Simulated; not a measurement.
**LiF (Fm-3m): Lu_Li, q = +1**

How does the lattice of LiF (Fm-3m) respond to Lu_Li at charge +1, and which states lie at the filling edge? The model is a cell of 54 host atoms with 1 Li taken out and 1 Lu put in.

Calculated with an electronic-structure code; plane-wave PAW DFT, PBEsol; relaxation and single points of a defect supercell at fixed charge in a uniform background.

## Step 1: The starting structure

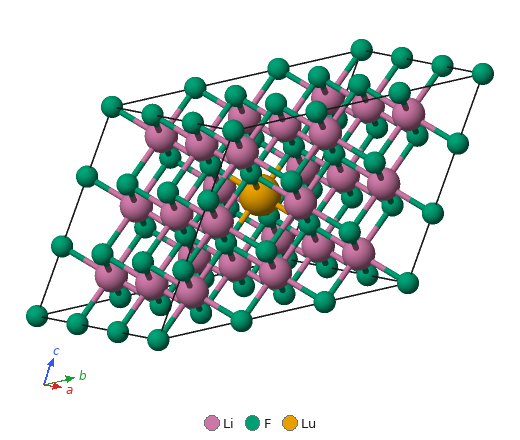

Start, viewed slightly off an axis; lithium pink, fluorine teal, lutetium orange. Bonds to atoms that aren't drawn are left out. Some periodic images of atoms are drawn too.

The cell holds 54 atoms: 26 Li, 27 F and 1 Lu. Its edges and angles: a = 8.499 Å, b = 8.499 Å, c = 8.499 Å, α = 60.0°, β = 60.0°, γ = 60.0°. It derives from LiF (space group Fm-3m). Nearest the centre at fractional (0.667, 0.667, 0.333): Lu51 at 0.00 Å, F28 at 2.00 Å, F34 at 2.00 Å, F32 at 2.00 Å, F44 at 2.00 Å, F46 at 2.00 Å, F50 at 2.00 Å, Li13 at 2.83 Å. The cell carries charge +1.

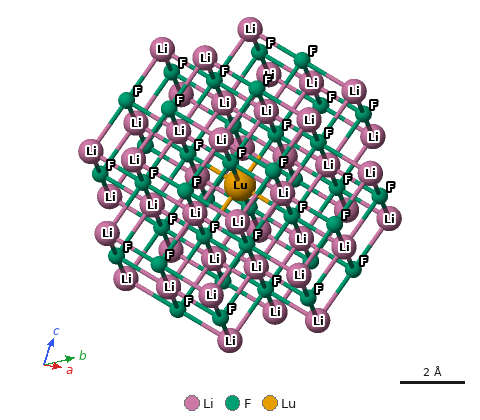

The atoms within 5 Å of the centre.

Coordinates:

```xyz
54
Lattice="0.0000 6.0099 6.0099 6.0099 0.0000 6.0099 6.0099 6.0099 0.0000" Properties=species:S:1:pos:R:3 pbc="T T T"
Li    0.0000    0.0000    0.0000
F     2.0033    2.0033    2.0033
Li    2.0033    2.0033    0.0000
F     4.0066    4.0066    2.0033
Li    4.0066    4.0066    0.0000
F     6.0099    6.0099    2.0033
Li    2.0033    0.0000    2.0033
F     4.0066    2.0033    4.0066
Li    4.0066    2.0033    2.0033
F     6.0099    4.0066    4.0066
Li    6.0099    4.0066    2.0033
F     8.0132    6.0099    4.0066
Li    4.0066    0.0000    4.0066
F     6.0099    2.0033    6.0099
Li    6.0099    2.0033    4.0066
F     8.0132    4.0066    6.0099
Li    8.0132    4.0066    4.0066
F    10.0165    6.0099    6.0099
Li    0.0000    2.0033    2.0033
F     2.0033    4.0066    4.0066
Li    2.0033    4.0066    2.0033
F     4.0066    6.0099    4.0066
Li    4.0066    6.0099    2.0033
F     6.0099    8.0132    4.0066
Li    2.0033    2.0033    4.0066
F     4.0066    4.0066    6.0099
Li    4.0066    4.0066    4.0066
F     6.0099    6.0099    6.0099
Li    6.0099    6.0099    4.0066
F     8.0132    8.0132    6.0099
Li    4.0066    2.0033    6.0099
F     6.0099    4.0066    8.0132
Li    6.0099    4.0066    6.0099
F     8.0132    6.0099    8.0132
Li    8.0132    6.0099    6.0099
F    10.0165    8.0132    8.0132
Li    0.0000    4.0066    4.0066
F     2.0033    6.0099    6.0099
Li    2.0033    6.0099    4.0066
F     4.0066    8.0132    6.0099
Li    4.0066    8.0132    4.0066
F     6.0099   10.0165    6.0099
Li    2.0033    4.0066    6.0099
F     4.0066    6.0099    8.0132
Li    4.0066    6.0099    6.0099
F     6.0099    8.0132    8.0132
Li    6.0099    8.0132    6.0099
F     8.0132   10.0165    8.0132
Li    4.0066    4.0066    8.0132
F     6.0099    6.0099   10.0165
Lu    6.0099    6.0099    8.0132
F     8.0132    8.0132   10.0165
Li    8.0132    8.0132    8.0132
F    10.0165   10.0165   10.0165
```

Known beforehand: the electronic dielectric constant, 2.09, and the static one, 9.46, from a response run on this crystal (DFPT, PBEsol) at that run's own cell.

The cell's shortest repeat is 8.5 Å.

Spin is on, and the cell's moment is fixed at 1 μB.

## Step 2: Relaxing the atoms, PBEsol

Random displacements of about 0.05 Å break the site symmetry at the start, so that the relaxation can reach a distorted minimum if there is one. Forces are taken at one point at (¼, ¼, ¼). The cell holds 1 electron fewer than the neutral one, with a uniform background that keeps it neutral on the whole. The electron count is odd, so at least one spin is unpaired; this run locks the moment at 1 μB.

qp1_M1.relax/input.yaml reads:

```yaml
crystal:
  lattice:
    - [0.0, 2.00329385, 2.00329385]
    - [2.00329385, 0.0, 2.00329385]
    - [2.00329385, 2.00329385, 0.0]
  atoms:
    - { symbol: Li, position: [0.0, 0.0, 0.0] }
    - { symbol: F, position: [0.5, 0.5, 0.5] }
  supercell: [3, 3, 3]
  defects: [{ substitution: { at: 50, symbol: Lu } }]
total_charge: 1
basis:
  ecutwfc: 420
  xc_grid: 2
hamiltonian:
  xc: pbesol
  pseudopotentials: { kind: paw, paw: { folder: soft_1 }, xc_functional: pbe }
kpoints:
  mp_grid: { grid: [1, 1, 1], shift: [0.25, 0.25, 0.25] }
magnetization:
  spin_polarized: true
  initial_magnetization: 1
  spin_locking: { lock_magnetization: hard }
scf:
  occupations: { method: fixed }
  max_iter: 60
output:
  forces: true
  charged_corrections: { epsilon: 2.09, static_epsilon: 9.46 }
relax:
  f_tol: 0.02
  max_steps: 80
  random_displacement: { amplitude: 0.05, seed: 59 }
checkpoint:
  write: "../qp1_M1.relax.run"
  compress: false
  write_wavefunctions: true
  write_every: 100000
```

Command:

```console
dft run input.yaml --threads 4 --pin off --max-ram 7536MiB --backend cpu --events-out ev --progress --plain --runs-dir out
```

Numbers of over 12 decimals in the logs are rounded to 6 here.

Log:

```text
[... repeated set-up lines and file paths are left out, and long positions are rounded to six places ...]
Engine: dft, aarch64-unknown-linux-gnu
Pseudopotentials: kind: paw
Pseudopotential: Li, paw, valence charge 3, recommended cutoff 420 eV (normal), soft_1/Li.paw
Pseudopotential: F, paw, valence charge 7, recommended cutoff 420 eV (normal), soft_1/F.paw
Pseudopotential: Lu, paw, valence charge 25, recommended cutoff 420 eV (normal), soft_1/Lu.paw
Functional definition: PBEsol
  exchange = pbesol_x
  correlation = pbesol_c
Crystal: 54 atoms, lattice volume = 434.138 Å³
Basis set: ecut = 420 eV, 8441 PW (Γ), exchange–correlation on 120×120×120 points (8 copies of the dense FFT grid, shifted against one another)
Bands: 200, of which v1, the nominal top of the filled ones, is band 146 counted from 1 (145 counted from 0)
Symmetry: 1 space group operations
k-points: 1
Non-local potential: Li, projectors of the file, l = 0: 3, l = 1: 2, l = 2: 1
Non-local potential: F, projectors of the file, l = 0: 2, l = 1: 2, l = 2: 1
Non-local potential: Lu, projectors of the file, l = 0: 3, l = 1: 2, l = 2: 2, l = 3: 3
PAW form: soft (Blöchl's): semilocal exchange-correlation on the pseudo side does not see the compensation charge
PAW frozen core: F, regenerated for the run's functional, and the local potential with it (the file was generated under x = pbe(κ = 0.804, μ = 0.219515), c = pbe(β = 0.066725))
PAW frozen core: Lu, regenerated for the run's functional, and the local potential with it (the file was generated under x = pbe(κ = 0.804, μ = 0.219515), c = pbe(β = 0.066725))
PAW one-centre angular grid: Li, 110 points (default); XC on 64 Gauss nodes
PAW one-centre angular grid: F, 110 points (default); XC on 64 Gauss nodes
PAW one-centre angular grid: Lu, 590 points (default); XC on 64 Gauss nodes
Initial density: superposition of atomic densities (chi_scale 0.1, normalization cell, long waves kept (reshape's long-wave potential 0.67 eV rms))
Starting moments: Σ|m| = 1 μB on 54 of 54 sites
Initial wavefunctions: pseudopotential atomic-orbital guess
Functional: x = pbesol(κ = 0.804, μ = 0.123457), c = pbesol(β = 0.046)
SCF iter   1: F=—  HF=-41675.853726 eV  |F-HF|=—  |Δ(HF+E_count)|=         —  Δρ=1.51e-1 (↑1.48e-1 ↓1.51e-1)  dr2=9.74e2  dr2_m=1.82e-1  M=1.000 μB ∫|m|=1.022 μB  β_m=0.30  ethr=3.10e-3  ⟨swp⟩=3.0  Hψ=1310  notcnv=0  defer=100
preconditioner: auto → Resta (q_TF=auto, 2.552 Å⁻¹)  ε∞=3.1  [insulator: Δε(μ)=0.034 eV  Ē_g=18.290 eV  n_scr=112 (ndim 8)  ℏωp=26.3 eV  f_vac=0.000  ε∞_Penn≈3.1]
spin=Collinear: Resta preconditioning applied to the charge; magnetization (m = ρ↑ − ρ↓) channel mixes plain (no charge-response kernel on spin).
SCF iter   2: F=—  HF=-41598.061468 eV  |F-HF|=—  |Δ(HF+E_count)|=    7.78e1  Δρ=5.16e-2 (↑5.10e-2 ↓5.16e-2)  dr2=3.19e1  dr2_m=3.96e-2  M=1.000 μB ∫|m|=1.004 μB  β_m=0.29  ethr=3.10e-3  ⟨swp⟩=5.0  Hψ=917  notcnv=0  defer=102
SCF iter   3: F=—  HF=-41587.259044 eV  |F-HF|=—  |Δ(HF+E_count)|=    1.08e1  Δρ=3.20e-2 (↑3.20e-2 ↓3.13e-2)  dr2=1.24e1  dr2_m=2.29e-1  M=1.000 μB ∫|m|=1.041 μB  β_m=0.39  ethr=3.10e-3  ⟨swp⟩=5.0  Hψ=704  notcnv=0  defer=102
SCF iter   4: F=—  HF=-41585.522752 eV  |F-HF|=—  |Δ(HF+E_count)|=    1.74e0  Δρ=1.30e-2 (↑1.30e-2 ↓1.11e-2)  dr2=1.81e0  dr2_m=6.84e-2  M=1.000 μB ∫|m|=1.022 μB  β_m=0.40  ethr=3.10e-3  ⟨swp⟩=3.0  Hψ=721  notcnv=0  defer=103
SCF iter   5: F=—  HF=-41585.732314 eV  |F-HF|=—  |Δ(HF+E_count)|=   2.10e-1  Δρ=7.67e-3 (↑7.67e-3 ↓6.64e-3)  dr2=7.58e-1  dr2_m=2.54e-2  M=1.000 μB ∫|m|=1.029 μB  β_m=0.69  ethr=6.24e-4  ⟨swp⟩=2.0  Hψ=715  notcnv=0  defer=102
SCF iter   6: F=—  HF=-41586.264646 eV  |F-HF|=—  |Δ(HF+E_count)|=   5.32e-1  Δρ=5.87e-3 (↑5.87e-3 ↓5.30e-3)  dr2=3.00e-1  dr2_m=3.28e-2  M=1.000 μB ∫|m|=1.072 μB  β_m=0.67  ethr=2.61e-4  ⟨swp⟩=3.5  Hψ=663  notcnv=0  defer=105
SCF iter   7: F=—  HF=-41586.246233 eV  |F-HF|=—  |Δ(HF+E_count)|=   1.84e-2  Δρ=3.76e-3 (↑3.76e-3 ↓2.21e-3)  dr2=8.29e-2  dr2_m=1.75e-2  M=1.000 μB ∫|m|=1.064 μB  β_m=0.79  ethr=1.03e-4  ⟨swp⟩=2.5  Hψ=655  notcnv=0  defer=105
SCF iter   8: F=—  HF=-41586.234621 eV  |F-HF|=—  |Δ(HF+E_count)|=   1.16e-2  Δρ=2.61e-3 (↑2.61e-3 ↓1.42e-3)  dr2=4.02e-2  dr2_m=6.60e-3  M=1.000 μB ∫|m|=1.057 μB  β_m=0.82  ethr=2.85e-5  ⟨swp⟩=2.5  Hψ=626  notcnv=0  defer=105
SCF iter   9: F=—  HF=-41586.230229 eV  |F-HF|=—  |Δ(HF+E_count)|=   4.39e-3  Δρ=1.07e-3 (↑1.07e-3 ↓5.82e-4)  dr2=5.95e-3  dr2_m=1.33e-3  M=1.000 μB ∫|m|=1.053 μB  β_m=0.82  ethr=1.38e-5  ⟨swp⟩=3.0  Hψ=774  notcnv=0  defer=105
SCF iter  10: F=—  HF=-41586.230537 eV  |F-HF|=—  |Δ(HF+E_count)|=   3.08e-4  Δρ=2.75e-4 (↑2.75e-4 ↓1.25e-4)  dr2=3.80e-4  dr2_m=8.02e-5  M=1.000 μB ∫|m|=1.049 μB  β_m=0.90  ethr=2.05e-6  ⟨swp⟩=2.5  Hψ=646  notcnv=0  defer=105
SCF iter  11: F=—  HF=-41586.230597 eV  |F-HF|=—  |Δ(HF+E_count)|=   6.00e-5  Δρ=1.20e-4 (↑1.20e-4 ↓7.91e-5)  dr2=9.78e-5  dr2_m=8.11e-6  M=1.000 μB ∫|m|=1.049 μB  β_m=0.95  ethr=1.31e-7  ⟨swp⟩=2.0  Hψ=593  notcnv=0  defer=105
SCF iter  12: F=—  HF=-41586.230610 eV  |F-HF|=—  |Δ(HF+E_count)|=   1.29e-5  Δρ=7.40e-5 (↑7.40e-5 ↓6.64e-5)  dr2=4.73e-5  dr2_m=9.56e-7  M=1.000 μB ∫|m|=1.049 μB  β_m=0.78  ethr=3.36e-8  ⟨swp⟩=2.0  Hψ=590  notcnv=0  defer=105
SCF iter  13: F=—  HF=-41586.230593 eV  |F-HF|=—  |Δ(HF+E_count)|=   1.74e-5  Δρ=2.47e-5 (↑2.47e-5 ↓1.15e-5)  dr2=3.29e-6  dr2_m=5.11e-7  M=1.000 μB ∫|m|=1.049 μB  β_m=0.89  ethr=3.44e-9  ⟨swp⟩=2.5  Hψ=1290  notcnv=0
SCF iter  14: F=—  HF=-41586.230594 eV  |F-HF|=—  |Δ(HF+E_count)|=   8.85e-7  Δρ=1.88e-5 (↑1.88e-5 ↓7.59e-6)  dr2=2.78e-6  dr2_m=2.79e-7  M=1.000 μB ∫|m|=1.049 μB  β_m=0.80  ethr=1.13e-9  ⟨swp⟩=4.0  Hψ=1111  notcnv=0
SCF iter  15: F=-41586.230593 eV  HF=-41586.230594 eV  |F-HF|=1.95e-7  |Δ(HF+E_count)|=   2.43e-7  Δρ=4.45e-6 (↑4.45e-6 ↓3.92e-6)  dr2=1.85e-7  dr2_m=2.40e-9  M=1.000 μB ∫|m|=1.049 μB  ethr=9.54e-10  ⟨swp⟩=3.5  Hψ=964  notcnv=0
SCF 1 converged in 15 iterations: F = -41586.230593 eV  dr2 = 1.85e-7
  greatest PAW one-centre occupation: 1.000 electrons in one spin orbital (limit 2), on the Li atom at site 12 (counted from 0), in its partial waves of l = 0
relax step   1: F+E_penalty+E_count = -41586.23059349 eV  Δ(F+E_penalty+E_count) = +0.000e0 eV  max|allowed force component| = 4.271e0 eV/Å  Δτ_max = 0.0000 Å  (15 SCF iters, dr2 threshold 1.00e-5 eV, accepted)
[... the SCF cycles and remarks between the steps are left out from here to the last step ...]
[...]
relax step  11: F+E_penalty+E_count = -41589.34350612 eV  Δ(F+E_penalty+E_count) = -3.228e-3 eV  max|allowed force component| = 2.656e-2 eV/Å  Δτ_max = 0.0275 Å  (11 SCF iters, accepted)
relax step  12: F+E_penalty+E_count = -41589.34445537 eV  Δ(F+E_penalty+E_count) = -9.492e-4 eV  max|allowed force component| = 2.727e-2 eV/Å  Δτ_max = 0.0375 Å  (11 SCF iters, accepted)
relax step  13: F+E_penalty+E_count = -41589.34182265 eV  Δ(F+E_penalty+E_count) = +2.633e-3 eV  max|allowed force component| = 5.513e-2 eV/Å  Δτ_max = 0.0181 Å  (9 SCF iters, rejected (line search))
SCF iter   1: F=—  HF=-41589.348905 eV  |F-HF|=—  |Δ(HF+E_count)|=         —  Δρ=1.44e-3 (↑1.44e-3 ↓1.44e-3)  dr2=2.17e-2  dr2_m=1.33e-4  M=1.000 μB ∫|m|=1.035 μB  β_m=0.30  ethr=5.19e-5  ⟨swp⟩=5.0  Hψ=722  notcnv=0  defer=105
SCF iter   2: F=—  HF=-41589.345036 eV  |F-HF|=—  |Δ(HF+E_count)|=   3.87e-3  Δρ=7.98e-4 (↑7.86e-4 ↓7.98e-4)  dr2=6.40e-3  dr2_m=5.36e-5  M=1.000 μB ∫|m|=1.035 μB  β_m=0.45  ethr=7.44e-6  ⟨swp⟩=3.0  Hψ=661  notcnv=0  defer=105
SCF iter   3: F=—  HF=-41589.344102 eV  |F-HF|=—  |Δ(HF+E_count)|=   9.34e-4  Δρ=2.17e-4 (↑2.01e-4 ↓2.17e-4)  dr2=3.69e-4  dr2_m=4.82e-6  M=1.000 μB ∫|m|=1.035 μB  β_m=0.72  ethr=2.20e-6  ⟨swp⟩=3.0  Hψ=600  notcnv=0  defer=105
SCF iter   4: F=—  HF=-41589.344491 eV  |F-HF|=—  |Δ(HF+E_count)|=   3.89e-4  Δρ=1.16e-4 (↑1.16e-4 ↓1.16e-4)  dr2=1.27e-4  dr2_m=1.52e-7  M=1.000 μB ∫|m|=1.035 μB  β_m=0.61  ethr=1.27e-7  ⟨swp⟩=2.0  Hψ=596  notcnv=0  defer=104
SCF iter   5: F=—  HF=-41589.344453 eV  |F-HF|=—  |Δ(HF+E_count)|=   3.87e-5  Δρ=1.58e-5 (↑1.52e-5 ↓1.58e-5)  dr2=5.18e-6  dr2_m=5.10e-8  M=1.000 μB ∫|m|=1.035 μB  β_m=0.66  ethr=4.36e-8  ⟨swp⟩=2.0  Hψ=595  notcnv=0  defer=103
SCF iter   6: F=—  HF=-41589.345084 eV  |F-HF|=—  |Δ(HF+E_count)|=   6.31e-4  Δρ=1.17e-5 (↑1.17e-5 ↓1.13e-5)  dr2=2.11e-6  dr2_m=1.40e-8  M=1.000 μB ∫|m|=1.035 μB  β_m=0.55  ethr=1.78e-9  ⟨swp⟩=3.0  Hψ=603  notcnv=0  defer=100
SCF iter   7: F=—  HF=-41589.345083 eV  |F-HF|=—  |Δ(HF+E_count)|=   1.09e-6  Δρ=4.84e-6 (↑4.81e-6 ↓4.84e-6)  dr2=4.43e-7  dr2_m=5.62e-9  M=1.000 μB ∫|m|=1.035 μB  β_m=0.74  ethr=7.24e-10  ⟨swp⟩=3.0  Hψ=601  notcnv=0  defer=100
iter 8 did not close the SCF: its close was put off for a magnetic moment that had not settled (scf_convergence_deferred on its scf_iter line)
SCF iter   8: F=-41589.345083 eV  HF=-41589.345083 eV  |F-HF|=8.31e-9  |Δ(HF+E_count)|=   1.61e-7  Δρ=1.51e-6 (↑1.51e-6 ↓1.39e-6)  dr2=4.04e-8  dr2_m=6.97e-10  M=1.000 μB ∫|m|=1.035 μB  β_m=0.87  ethr=3.44e-11  ⟨swp⟩=4.0  Hψ=1281  notcnv=0
SCF iter   9: F=-41589.345083 eV  HF=-41589.345083 eV  |F-HF|=6.96e-9  |Δ(HF+E_count)|=   2.48e-9  Δρ=9.52e-7 (↑9.43e-7 ↓9.52e-7)  dr2=9.35e-9  dr2_m=1.27e-11  M=1.000 μB ∫|m|=1.035 μB  ethr=1.39e-11  ⟨swp⟩=1.0  Hψ=999  notcnv=0
SCF 14 converged in 9 iterations: F = -41589.345083 eV  dr2 = 9.35e-9
relax step  14: F+E_penalty+E_count = -41589.34508287 eV  Δ(F+E_penalty+E_count) = -6.275e-4 eV  max|allowed force component| = 1.562e-2 eV/Å  Δτ_max = 0.0089 Å  (9 SCF iters, accepted)
NSCF: frozen V_eff on 1 k-points
the band table was solved once a step of the walk had ended and its energy, with any forces and stress, was formed, with the checks that follow a solve (1854 applications of the Hamiltonian). They found nothing against the state; [...]
SCF converged after 9 iterations
Stability checked in part: among states of this total moment the steps that led to this state did not find it unstable. No probe was made; neither looks for a lower state of another moment (fixed_total_moment; see scf.lower_state_search)
Magnetization: 1.0000 μB (146.0000 up, 145.0000 down)
Absolute magnetization: 1.0322 μB (∫|ρ↑−ρ↓|, with the PAW one-centre terms)
Spin contamination: 0.0015 ħ² per cell (⟨S²⟩ above its minimum at these occupations)
Per-site moments (μB) at R_I (Å): [(0.000333753, 0.802093), (-4.603184744580705e-5, 0.781609), (0.000712524, 0.801227), [... 51 left out ...]
Free energy (F): -41589.345083 eV
Harris-Foulkes:  -41589.345083 eV  (|F-HF|=6.96e-9)
Internal energy: -41589.345083 eV  (E = F + TS)
E sigma→0 (E₀):  -41589.345083 eV
Fermi energy:    9.128407 (↑ 9.128407, ↓ 2.803427) eV
--- Per-component energies (eV) ---
  E_band       = -3008.249046
  E_kinetic    = 6233.944941
  E_local      = -25574.422736  (includes V_loc(G=0)·N_el)
  E_nonlocal   = 2547.784530
  E_hartree    = 9570.140925
  E_xc         = -2512.598332
  E_vxc        = -3231.731143  (∫ρ·V_xc dr)
  E_paw        = -13244.232471  (= ΣΔE_a)
  E_vpaw       = -2124.139490  (= ΣTr[D̂ρ^β])
  E_aug_tail   = 0.026072  (compensation charges beyond the density's cutoff)
  E_ewald      = -18612.325849
  E_core_change = 2.337836  (= ΣΔE_core)
  E_smearing   = -0.000000  (= −TS)
  E_closure    = 0.000000  (closes the sum)
  E_deformation_potential = 16.764426  (in the stress; not in F)
  Σ components = -41589.345083   (vs F -41589.345083, Δ=0.00e0)
--- Forces (eV/Å), atoms counted from 1 ---
  atom   1  Li     0.00057370    -0.00054911     0.00105690
  atom   2  F     -0.00160138     0.00172453     0.00123409
  [... 25 atoms left out ...]
  atom  28  F     -0.00182559     0.00147856     0.01485807
  [... 3 atoms left out ...]
  atom  32  F     -0.00089061     0.00218480    -0.00133047
  [... 1 atom left out ...]
  atom  34  F     -0.00269948     0.00163399    -0.00122434
  atom  35  Li     0.00064352    -0.00031192    -0.00422057
  [... 8 atoms left out ...]
  atom  44  F      0.01561930     0.00552392    -0.00423894
  [... 1 atom left out ...]
  atom  46  F     -0.00497999    -0.01364610    -0.00194039
  atom  47  Li    -0.00105551    -0.00002432    -0.00037737
  [... 2 atoms left out ...]
  atom  50  F     -0.00099669     0.00075085    -0.00369048
  atom  51  Lu    -0.00455910     0.00305297    -0.00448466
  [... 1 atom left out ...]
  atom  53  Li     0.00043032     0.00324179    -0.00090097
  [... 1 atom left out ...]
  max |Σ_I F_I| component: 1.40e-4 eV/Å
--- Charged-cell corrections in eV (Makov–Payne, q = +1.000 e, ε = 9.460) ---
  F (periodic)     = -41589.345083  (uncorrected; the corrections below are reported, never added to it)
  E_corr1          = +0.290309  (monopole, q²α_M/2εL)
  F Makov-Payne    = -41589.054774  (F + E_corr1; no measured alignment; for a localised charge, not one spread in a band: unchecked)
  no potential alignment in this run, which stands beside a crystal: run the host's input off dft write-host-input, and read the two finished runs by dft place-levels (neither reads a slab, a wire or a sheet, whose cell leaves a vacuum)
--- Band table (eV) ---
  k-point 0 ↑: bands = ["-48.9814", "-38.3199", "-38.3087", "-38.3046", [... 192 left out ...] "19.0615", "19.2478", "19.3373", "19.4000"]
  k-point 0 ↓: bands = ["-48.8628", "-38.3139", "-38.3026", "-38.2984", [... 192 left out ...] "19.1201", "19.3387", "19.4408", "19.4723"]
--- Relaxed structure (14 steps of the walk, 10 accepted, 0 SCFs on fresh bases) ---
  F+E_penalty+E_count = -41589.34508287 eV   max|allowed force component| = 1.562e-2 eV/Å
  atoms:
    - { symbol: Li, position: [0.004463, 0.002562, -0.003181] }
    - { symbol: F, position: [0.166439, 0.166019, 0.166150] }
    [... 25 atoms left out ...]
    - { symbol: F, position: [0.455111, 0.519123, 0.513215] }
    [... 3 atoms left out ...]
    - { symbol: F, position: [0.490771, 0.828224, 0.158405] }
    [... 1 atom left out ...]
    - { symbol: F, position: [0.490656, 0.828613, 0.522785] }
    - { symbol: Li, position: [0.314361, 0.667861, 0.684509] }
    [... 8 atoms left out ...]
    - { symbol: F, position: [0.845486, 0.519664, 0.122013] }
    [... 1 atom left out ...]
    - { symbol: F, position: [0.845468, 0.520179, 0.513575] }
    - { symbol: Li, position: [0.670186, 0.308994, 0.683465] }
    [... 2 atoms left out ...]
    - { symbol: F, position: [0.855284, 0.828668, 0.158245] }
    - { symbol: Lu, position: [0.671948, 0.650333, 0.339193] }
    [... 1 atom left out ...]
    - { symbol: Li, position: [0.666206, 0.668111, 0.684571] }
    [... 1 atom left out ...]
```

The job ended after 2.6 min (4 threads of Arm Neoverse V1, shared host; peak memory 1.3 GiB).

(Part 1 of 2 ends here.)

[Logs are printed without paths, hosts, clocks, repeated set-up lines and the standing remarks that a program may print on its own settings, such as how far it seeks lower states.]

[Hosts, paths, dates, database ids (printed as entryN), source tags and the programs' standing remarks are cut or masked in the printed files.]

[A defect's name tells the site on which it was built; relaxed atoms can leave that site.]

[For some hosts the program warned that the k-mesh of the response run may be too coarse for force constants and the static dielectric constant; such warnings are not shown here.]
